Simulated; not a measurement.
## HfO2 (P4_2/nmc): mode 10 A2u against volume, fitted and tested on a withheld row

System: HfO2 (P4_2/nmc), 4 O and 2 Hf in the cell. From the study “Phonons of HfO2 (P4_2/nmc) against volume”.

Method: DFT LDA, scalar-relativistic, plane waves, PAW; PAW set soft_1. Settings shared by all rows: cutoff 420 eV. These are harmonic frequencies at zero temperature: anharmonic shifts, linewidths and thermal expansion are left out. Spin-orbit coupling is left out, which can matter for the heavy elements here. The PAW files were made for PBE; the program adapts parts of them to the functional of the run, but their partial waves stay those of PBE, an approximation that was not tested in this session. Only the zone centre was solved, so an instability at another wavevector cannot show here.

Without the LO-TO term; each mode is tracked from rest by its pattern, and modes that stay within 0.3 cm⁻¹ of each other stand once; imaginary frequencies occur in the series; shape and atoms are relaxed in each cell where symmetry leaves them free.

Results; the value marked ? is withheld:

```
volume (Å³/atom)  mode 10 A2u (cm⁻¹)
          9.5793              359.78
          9.7922                   ?
          10.005              344.06
          10.218              336.79
          10.431              329.78
          10.537              326.34
          10.644              322.98
          10.857              316.47
          11.069              310.28
          11.282              304.37
```

**Question.** Fit the rows given and predict the mode 10 A2u at volume = 9.7922 Å³/atom.

**Law.** A mode obeys ln ω = const − γ ln V where its Grüneisen parameter γ is constant; over this range γ drifts, so a cubic in u = ln(V/10.537) is fitted. In symbols, ln ω = c0 + c1 u + c2 u² + c3 u³, with mode 10 A2u in cm⁻¹.

**Fit.** Least squares on 9 rows gives c0 = 5.78791, c1 = -1.0239, c2 = 0.021283 and c3 = 0.24243.

```
volume (Å³/atom)    ln ω  computed      fit  computed − fit
          9.5793  5.8855    359.78  359.768           0.012
          10.005  5.8408    344.06  344.116          -0.056
          10.218  5.8195    336.79  336.770           0.020
          10.431  5.7984    329.78  329.727           0.053
          10.537  5.7879    326.34  326.330           0.010
          10.644  5.7776    322.98  322.973           0.007
          10.857  5.7572    316.47  316.494          -0.024
          11.069  5.7375    310.28  310.306          -0.026
          11.282  5.7182    304.37  304.338           0.032
```

At u = 0 the slope gives γ = −c1 = 1.02, and γ changes by −2 c2 = -0.0426 per unit of ln V.

**Prediction.** At volume = 9.7922 Å³/atom, the fit gives ln ω = 5.8630, so the law predicts 351.774 cm⁻¹. The computed value is 351.70 cm⁻¹, 0.074 below the prediction (under 0.1 % of it). The row lies between fitted rows, so this is an interpolation.

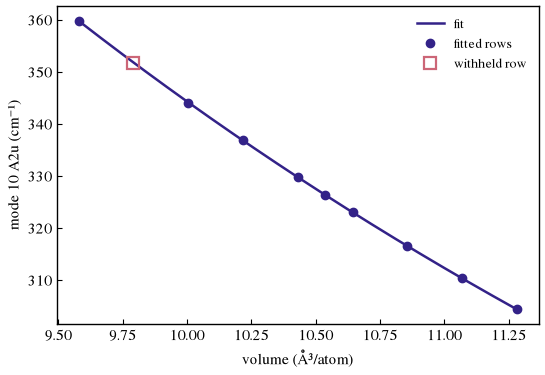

The rows, the fitted law and the withheld row.

Measured cost of this study's runs, whether or not they are used above (LDA, HfO2, 6 atoms, cutoff 420 eV), all on 8 threads of Arm Neoverse V2, shared host:

| run | k-mesh | runs | wall time |
| --- | --- | --- | --- |
| cell relaxation | 6×6×6 | 1 | 9.8 s |
| cell relaxation | 8×8×6 | 10 | 3.8 to 15 s each |
| DFPT phonons and Raman tensors | 8×8×6 | 1 | 4.5 min |
| DFPT phonons | 8×8×6 | 9 | 93 s to 1.7 min each |

[Logs are printed without paths, hosts, clocks, repeated set-up lines and the standing remarks that a program may print on its own settings, such as how far it seeks lower states.]

[Hosts, paths, dates, database ids (printed as entryN), source tags and the programs' standing remarks are cut or masked in the printed files.]
